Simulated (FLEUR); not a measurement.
# MnCO3 (Rhodochrosite): parallel and opposed starts

Wanted: the moments of MnCO3 (Rhodochrosite) and the energy of each order that was tried.

Program: FLEUR MaX-R8.1. Level of theory: PBE with U = 4 eV on Mn d; all-electron FLAPW, Dirac cores, scalar-relativistic bands. Results are calculated unless marked as measured.

## Step 1: The structure

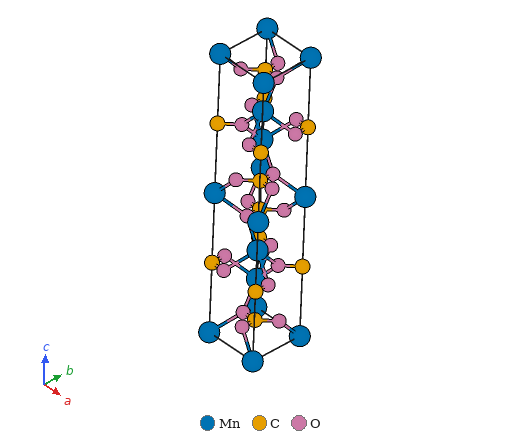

The starting structure, seen slightly off an axis (manganese blue, carbon orange, oxygen pink). This picture shows the conventional cell, with its axes. Bonds to atoms that aren't drawn are left out. Some periodic images of atoms are drawn too.

Coordinates:

```xyz
10
Lattice="2.3865 1.3778 5.2140 -2.3865 1.3778 5.2140 0.0000 -2.7557 5.2140" Properties=species:S:1:pos:R:3 pbc="T T T"
Mn    0.0000    0.0000    0.0000
Mn    0.0000    0.0000    7.8210
C     0.0000    0.0000    3.9105
C     0.0000    0.0000   11.7315
O    -1.1002    1.3778    9.1245
O    -0.6432   -1.6417    9.1245
O     1.7433    0.2639    9.1245
O     1.1002   -1.3778    6.5175
O     0.6432    1.6417    6.5175
O    -1.7433   -0.2639    6.5175
```

## Step 2: Run 1 (ferro ++)

The parallel start is the test of whether parallel moments hold. A Hubbard U acts on the open shell, since semilocal functionals spread its electrons too much.

inpgen writes inp.xml from crystal.txt; cutoffs, mixing, functional, smearing and local orbitals are then set in the file. The k list default-1 (kpts.xml, not shown) is a Γ-centred 6×6×6 mesh; where the ranks do not divide the number of points, some are split in two of half the weight.

Input file inp.xml:

```
<?xml version="1.0" encoding="UTF-8" standalone="no"?>
<fleurInput fleurInputVersion="0.39">
   <comment>
      MnCO3
   </comment>
   <calculationSetup>
      <cutoffs Kmax="4.4" Gmax="13.2" GmaxXC="13.2" numbands="0"/>
      <scfLoop itmax="120" minDistance="0.0001" maxIterBroyd="15" imix="Anderson" alpha="0.05" precondParam="0.0" spinf="2.0" sdNocoIR="T"/>
      <coreElectrons ctail="T" frcor="F" kcrel="0" coretail_lmax="0"/>
      <xcFunctional name="pbe" relativisticCorrections="F"/>
      <magnetism jspins="2"/>
      <soc l_soc="F" theta="0.0" phi="0.0" spav="F"/>
      <expertModes spex="0" secvar="F"/>
      <geometryOptimization l_f="F" forcealpha="1.0" forcemix="BFGS" epsdisp="0.00001" epsforce="0.00001"/>
      <ldaU l_linMix="F" mixParam="0.05" spinf="1.0"/>
   </calculationSetup>
   <cell>
      <bzIntegration valenceElectrons="74.0" mode="hist" fermiSmearingEnergy="0.00183747">
         <kPointListSelection listName="default-1"/>
         <xi:include xmlns:xi="http://www.w3.org/2001/XInclude" href="kpts.xml"> </xi:include>
      </bzIntegration>
      <xi:include xmlns:xi="http://www.w3.org/2001/XInclude" href="sym.xml"> </xi:include>
      <bulkLattice scale="1.0">
         <bravaisMatrix>
            <row-1>    4.5098313963201049     2.6037523706661934     9.8530320136644001</row-1>
            <row-2>   -4.5098313963201049     2.6037523706661934     9.8530320136644001</row-2>
            <row-3>    0.0000000000000000    -5.2075047413323867     9.8530320136644001</row-3>
         </bravaisMatrix>
      </bulkLattice>
   </cell>
   <atomSpecies>
      <species name="Manganese 4.501" element="Mn" atomicNumber="25">
         <mtSphere radius="2.8" gridPoints="925" logIncrement="0.013"/>
         <atomicCutoffs lmax="10" lnonsphr="8"/>
         <electronConfig flipSpins="F">
            <coreConfig>(1s1/2) (2s1/2) (2p1/2) (2p3/2)</coreConfig>
            <valenceConfig>(3s1/2) (3p1/2) (3p3/2) (4s1/2) (3d3/2) (3d5/2)</valenceConfig>
            <stateOccupation state="(3d3/2)" spinUp="1.7505" spinDown="0.2495"/>
            <stateOccupation state="(3d5/2)" spinUp="3.0" spinDown="0.0"/>
         </electronConfig>
         <energyParameters s="4" p="4" d="3" f="4"/>
         <ldaU l="2" U="4.0" J="0.0" l_amf="F"/>
         <lo type="SCLO" l="0" n="3" eDeriv="0"/>
         <lo type="SCLO" l="1" n="3" eDeriv="0"/>
      </species>
      <species name="Carbon (C)" element="C" atomicNumber="6">
         <mtSphere radius="1.19" gridPoints="395" logIncrement="0.025"/>
         <atomicCutoffs lmax="6" lnonsphr="4"/>
         <electronConfig flipSpins="F">
            <coreConfig>(1s1/2)</coreConfig>
            <valenceConfig>(2s1/2) (2p1/2) (2p3/2)</valenceConfig>
            <stateOccupation state="(2p1/2)" spinUp="0.333333" spinDown="0.333333"/>
            <stateOccupation state="(2p3/2)" spinUp="0.666667" spinDown="0.666667"/>
         </electronConfig>
         <energyParameters s="2" p="2" d="3" f="4"/>
      </species>
      <species name="Oxygen (O)" element="O" atomicNumber="8">
         <mtSphere radius="1.19" gridPoints="395" logIncrement="0.026"/>
         <atomicCutoffs lmax="6" lnonsphr="4"/>
         <electronConfig flipSpins="F">
            <coreConfig>(1s1/2)</coreConfig>
            <valenceConfig>(2s1/2) (2p1/2) (2p3/2)</valenceConfig>
            <stateOccupation state="(2p1/2)" spinUp="0.666667" spinDown="0.666667"/>
            <stateOccupation state="(2p3/2)" spinUp="1.333333" spinDown="1.333333"/>
         </electronConfig>
         <energyParameters s="2" p="2" d="3" f="4"/>
      </species>
   </atomSpecies>
   <atomGroups>
      <atomGroup species="Manganese 4.501">
         <relPos label="                   1">.0000000000 .0000000000 .0000000000</relPos>
         <relPos label="                   2">1.000/2.000 1.000/2.000 1.000/2.000</relPos>
         <force calculate="T" relaxXYZ="TTT"/>
      </atomGroup>
      <atomGroup species="Carbon (C)">
         <relPos label="                   3">1.000/4.000 1.000/4.000 1.000/4.000</relPos>
         <relPos label="                   4">-1.000/4.000 -1.000/4.000 -1.000/4.000</relPos>
         <force calculate="T" relaxXYZ="TTT"/>
      </atomGroup>
      <atomGroup species="Oxygen (O)">
         <relPos label="                   5">-.4805000000 -.0195000000 1.000/4.000</relPos>
         <relPos label="                   6">1.000/4.000 -.4805000000 -.0195000000</relPos>
         <relPos label="                   7">-.0195000000 1.000/4.000 -.4805000000</relPos>
         <relPos label="                   8">.4805000000 .0195000000 -1.000/4.000</relPos>
         <relPos label="                   9">-1.000/4.000 .4805000000 .0195000000</relPos>
         <relPos label="                  10">.0195000000 -1.000/4.000 .4805000000</relPos>
         <force calculate="T" relaxXYZ="TTT"/>
      </atomGroup>
   </atomGroups>
   <output dos="F" band="F" slice="F">
      <bandDOS minEnergy="-.5*Htr" maxEnergy="0.5*Htr" sigma="0.015" storeEVData="T"/>
      <plotting iplot="0" polar="F">
         <plot TwoD="T" vec1="  1.0  0.0  0.0" vec2="  0.0  1.0  0.0" vec3="  0.0  0.0  1.0" zero="  0.0  0.0  0.0" file="plot"/>
      </plotting>
      <moessbauerParams electricFieldGradient="F" isomerShift="F" coreHyperfine="F" valenceHyperfine="F"/>
   </output>
</fleurInput>
```

Input file crystal.txt:

```
MnCO3
&input film=F cartesian=F /
2.38649999998  1.37784641741  5.21400000000
-2.38649999998  1.37784641741  5.21400000000
0.00000000000  -2.75569283482  5.21400000000
1.8897261246
1.0 1.0 1.0

10
25 0.00000000000  0.00000000000  0.00000000000 : 4.501
25 0.50000000000  0.50000000000  0.50000000000 : 4.501
6 0.25000000000  0.25000000000  0.25000000000
6 0.75000000000  0.75000000000  0.75000000000
8 0.51950000000  0.98050000000  0.25000000000
8 0.25000000000  0.51950000000  0.98050000000
8 0.98050000000  0.25000000000  0.51950000000
8 0.48050000000  0.01950000000  0.75000000000
8 0.75000000000  0.48050000000  0.01950000000
8 0.01950000000  0.75000000000  0.48050000000

&kpt div1=6 div2=6 div3=6 gamma=T /
```

Command:

```sh
> OMP_NUM_THREADS=1 inpgen -f crystal.txt > inpgen.log  # inp.xml is then edited as shown
> OMP_NUM_THREADS=1 mpirun -n 4 fleur_MPI > fleur.log
```

Output:

```text
Welcome to FLEUR        (www.flapw.de)
      MaX-Release 8.1          (www.max-centre.eu)

 ========== k-point set info ==========
 Selected k-point list: default-1
 k-point list type: mesh
 6 x 6 x 6
 Number of k points: 32

 ------------Calculation Setup---------------------------
 Number of MPI-tasks      :            4
 Number of PE/node        :            4
 Number of OMP-threads    :            1
 k-points in parallel     :            4
 pe's per k-point         :            1
 No of k-point loops      :            8
 Eigenvalue solver        :       lapack
 Number of basis functions:         1079
 Approximate size of matrices (H+S) per k-point:         0.017 GB
 --------------------------------------------------------
 no density matrix found ... skipping LDA+U
Nuclear radius smaller than smallest radial mesh point for atom type 2 -- skipping its core isomer shift
 Reset of history
 Iteration:     1   Distance:      23.20832558 me/bohr^3
Nuclear radius smaller than smallest radial mesh point for atom type 2 -- skipping its core isomer shift
 Iteration:     2   Distance:      21.39269918 me/bohr^3
Nuclear radius smaller than smallest radial mesh point for atom type 2 -- skipping its core isomer shift
 Iteration:     3   Distance:      19.59545384 me/bohr^3
Nuclear radius smaller than smallest radial mesh point for atom type 2 -- skipping its core isomer shift
 Iteration:     4   Distance:      10.85244979 me/bohr^3
Nuclear radius smaller than smallest radial mesh point for atom type 2 -- skipping its core isomer shift
 Iteration:     5   Distance:       4.92259456 me/bohr^3
Nuclear radius smaller than smallest radial mesh point for atom type 2 -- skipping its core isomer shift
 Iteration:     6   Distance:       2.08945672 me/bohr^3
Nuclear radius smaller than smallest radial mesh point for atom type 2 -- skipping its core isomer shift
 Iteration:     7   Distance:       0.56845539 me/bohr^3
Nuclear radius smaller than smallest radial mesh point for atom type 2 -- skipping its core isomer shift
 Iteration:     8   Distance:       0.36413373 me/bohr^3
Nuclear radius smaller than smallest radial mesh point for atom type 2 -- skipping its core isomer shift
 Iteration:     9   Distance:       0.06089656 me/bohr^3
Nuclear radius smaller than smallest radial mesh point for atom type 2 -- skipping its core isomer shift
 Iteration:    10   Distance:       0.02869228 me/bohr^3
Nuclear radius smaller than smallest radial mesh point for atom type 2 -- skipping its core isomer shift
 Iteration:    11   Distance:       0.00593055 me/bohr^3
Nuclear radius smaller than smallest radial mesh point for atom type 2 -- skipping its core isomer shift
 Iteration:    12   Distance:       0.00467410 me/bohr^3
Nuclear radius smaller than smallest radial mesh point for atom type 2 -- skipping its core isomer shift
 Iteration:    13   Distance:       0.00321027 me/bohr^3
Nuclear radius smaller than smallest radial mesh point for atom type 2 -- skipping its core isomer shift
 Iteration:    14   Distance:       0.00071051 me/bohr^3
Nuclear radius smaller than smallest radial mesh point for atom type 2 -- skipping its core isomer shift
 Iteration:    15   Distance:       0.00071552 me/bohr^3
Nuclear radius smaller than smallest radial mesh point for atom type 2 -- skipping its core isomer shift
 Iteration:    16   Distance:       0.00007146 me/bohr^3

 ********************************************************************
 Run finished successfully
 Stop message:
   all done
 ********************************************************************

--- out.xml (last complete iteration) ---
<iteration numberForCurrentRun="   16" overallNumber="   16">
         [... left out ...]
         <bandgap value="3.6096541928" units="eV"/>
         <sumValenceSingleParticleEnergies value="3.3545771572" units="Htr"/>
         <FermiEnergy value="0.7091177641" units="Htr"/>
         <valenceDensity>
            <mtCharges spin="1">
               <mtCharge atomType="1" total="9.6668374" s="1.1992751" p="3.2812701" d="5.0414974" f="0.0862315"/>
               <mtCharge atomType="2" total="0.7869810" s="0.2469482" p="0.5068592" d="0.0285555" f="0.0035035"/>
               <mtCharge atomType="3" total="1.8608281" s="0.5702610" p="1.2845376" d="0.0052349" f="0.0006624"/>
            </mtCharges>
            <mtCharges spin="2">
               <mtCharge atomType="1" total="4.8867282" s="1.1645158" p="3.2507603" d="0.3258799" f="0.0862798"/>
               <mtCharge atomType="2" total="0.7724163" s="0.2447499" p="0.4951159" d="0.0279916" f="0.0034573"/>
               <mtCharge atomType="3" total="1.8331133" s="0.5647787" p="1.2630456" d="0.0045525" f="0.0006104"/>
            </mtCharges>
            <spinDependentCharge spin="1" total="42.0000000" interstitial="9.9273946" mtSpheres="32.0726054"/>
            <spinDependentCharge spin="2" total="32.0000000" interstitial="9.6830309" mtSpheres="22.3169691"/>
            <totalCharge value="74.0000000000"/>
         </valenceDensity>
         [... left out ...]
         <allElectronCharges>
            <spinDependentCharge spin="1" total="60.0000000" interstitial="9.9281203" mtSpheres="50.0718797"/>
            <spinDependentCharge spin="2" total="50.0000000" interstitial="9.6837559" mtSpheres="40.3162441"/>
            <totalCharge value="109.9999999898"/>
         </allElectronCharges>
         <magneticMomentsInMTSpheres units="muBohr">
            <globalMagMoment atomType="1" vec="0.00000   0.00000   4.78011"/>
            <localMagMoment atomType="1" vec="0.00000   0.00000   4.78011"/>
            <globalMagMoment atomType="2" vec="0.00000   0.00000   0.01456"/>
            <localMagMoment atomType="2" vec="0.00000   0.00000   0.01456"/>
            <globalMagMoment atomType="3" vec="0.00000   0.00000   0.02771"/>
            <localMagMoment atomType="3" vec="0.00000   0.00000   0.02771"/>
         </magneticMomentsInMTSpheres>
         <moessbauerParams unitsHFF="kG" unitsIS="e/bohr^3" unitsEFG="Htr/bohr^2">
         </moessbauerParams>
         <totalEnergy value="    -2844.7658489053" units="Htr">
            <sumOfEigenvalues value="    -1560.4747592622">
               <coreElectrons value="-1563.8293364194"/>
               <valenceElectrons value="3.3545771572"/>
            </sumOfEigenvalues>
            <densityCoulombPotentialIntegral value="-4215.5191801951"/>
            <densityEffectivePotentialIntegral value="-4431.3562592780"/>
            <chargeDenXCDenIntegral value="-166.8887311688"/>
            <FockExchangeEnergyValence value="0.0000000000"/>
            <FockExchangeEnergyCore value="0.0000000000"/>
            <atomTypeDependentContributions atomType="1">
               <electronNucleiInteractionDifferentMTs value="2768.6135652863"/>
               <MadelungTerm value="-23.4973187467"/>
            </atomTypeDependentContributions>
            <atomTypeDependentContributions atomType="2">
               <electronNucleiInteractionDifferentMTs value="80.6560619176"/>
               <MadelungTerm value="-12.2887999256"/>
            </atomTypeDependentContributions>
            <atomTypeDependentContributions atomType="3">
               <electronNucleiInteractionDifferentMTs value="502.6761816892"/>
               <MadelungTerm value="-54.0204867851"/>
            </atomTypeDependentContributions>
            <dftUCorrection value="-0.7533866959"/>
            <tkbTimesEntropy value="0.0000000000"/>
            <freeEnergy value="-2844.7658489053"/>
            <extrapolationTo0K value="-2844.7658489053"/>
         </totalEnergy>
         <ldaUDensityMatrix>
            <densityMatrixFor spin="1" atomType="1" uIndex="1" l="2" U="4.00000000" J="0.00000000">
               (+1.00122,+0.00000) (+0.00000,+0.00000) (+0.00000,+0.00000) (+0.02695,-0.01670) (+0.00000,+0.00000)
               (+0.00000,+0.00000) (+1.02829,+0.00000) (+0.00000,+0.00000) (+0.00000,+0.00000) (-0.02695,+0.01670)
               (+0.00000,+0.00000) (+0.00000,+0.00000) (+0.98248,+0.00000) (+0.00000,+0.00000) (+0.00000,+0.00000)
               (+0.02695,+0.01670) (+0.00000,+0.00000) (+0.00000,+0.00000) (+1.02829,+0.00000) (+0.00000,+0.00000)
               (+0.00000,+0.00000) (-0.02695,-0.01670) (+0.00000,+0.00000) (+0.00000,+0.00000) (+1.00122,+0.00000)
            </densityMatrixFor>
            <densityMatrixFor spin="2" atomType="1" uIndex="1" l="2" U="4.00000000" J="0.00000000">
               (+0.05386,+0.00000) (+0.00000,+0.00000) (+0.00000,+0.00000) (+0.04350,-0.02994) (+0.00000,+0.00000)
               (+0.00000,+0.00000) (+0.09661,+0.00000) (+0.00000,+0.00000) (+0.00000,+0.00000) (-0.04350,+0.02994)
               (+0.00000,+0.00000) (+0.00000,+0.00000) (+0.02495,+0.00000) (+0.00000,+0.00000) (+0.00000,+0.00000)
               (+0.04350,+0.02994) (+0.00000,+0.00000) (+0.00000,+0.00000) (+0.09661,+0.00000) (+0.00000,+0.00000)
               (+0.00000,+0.00000) (-0.04350,-0.02994) (+0.00000,+0.00000) (+0.00000,+0.00000) (+0.05386,+0.00000)
            </densityMatrixFor>
         </ldaUDensityMatrix>
         <ldaUDensityMatrixConvergence>
            <distance spin="1" distance="0.000000"/>
            <distance spin="2" distance="0.000001"/>
         </ldaUDensityMatrixConvergence>
         <densityConvergence units="me/bohr^3">
            <chargeDensity spin="1" distance="0.0000349202"/>
            <chargeDensity spin="2" distance="0.0000490210"/>
            <overallChargeDensity distance="0.0000714569"/>
            <spinDensity distance="0.0000462477"/>
         </densityConvergence>
      </iteration>
```

Wall time 91 s (4 MPI ranks of Intel Xeon 6975P-C (Granite Rapids), shared host); peak memory 0.54 GiB.

Spin moment in the muffin-tin sphere by atom:

```
atom  spin moment in the muffin-tin sphere (μB)
 Mn1                                       4.78
 Mn2                                       4.78
  C3                                       0.01
  C4                                       0.01
  O5                                       0.03
  O6                                       0.03
  O7                                       0.03
  O8                                       0.03
  O9                                       0.03
 O10                                       0.03
```

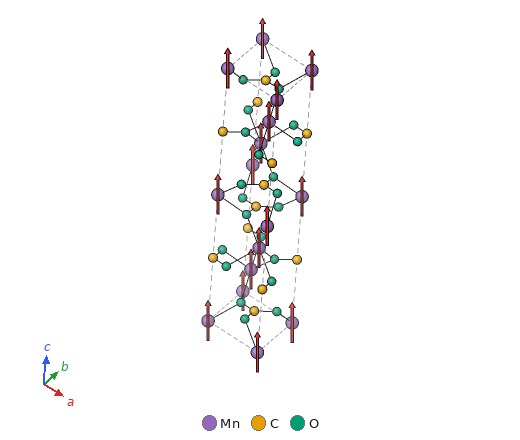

Spin moment in the muffin-tin sphere as arrows, the longest 4.78 μB. Up and down stand for the sign. Arrows give size and sign along the axis of quantisation, drawn up and down the page. Bonds to atoms that aren't drawn are left out. Some periodic images of atoms are drawn too.

This step gave:

| Property | Result |
| --- | --- |
| free energy | -77410.0223 eV |
| program's band gap on this mesh (in a metal only a level spacing) | 3.610 eV |
| magnetization | 10 μB |
| final state | ferromagnetic |

After 16 cycles the largest moment stands at 4.78 μB.

(Part 1 of 2 ends here.)

[Logs and program files are shortened in this print: banners, set-up blocks, solver, clock and traceback lines can be left out without a mark of their own.]

[Logs are printed without paths, hosts, clocks, repeated set-up lines and the standing remarks that a program may print on its own settings, such as how far it seeks lower states.]

[Hosts, paths, dates, database ids (printed as entryN), source tags and the programs' standing remarks are cut or masked in the printed files.]

[Where a cell is said to come from a database of computed structures, the database is the Materials Project.]
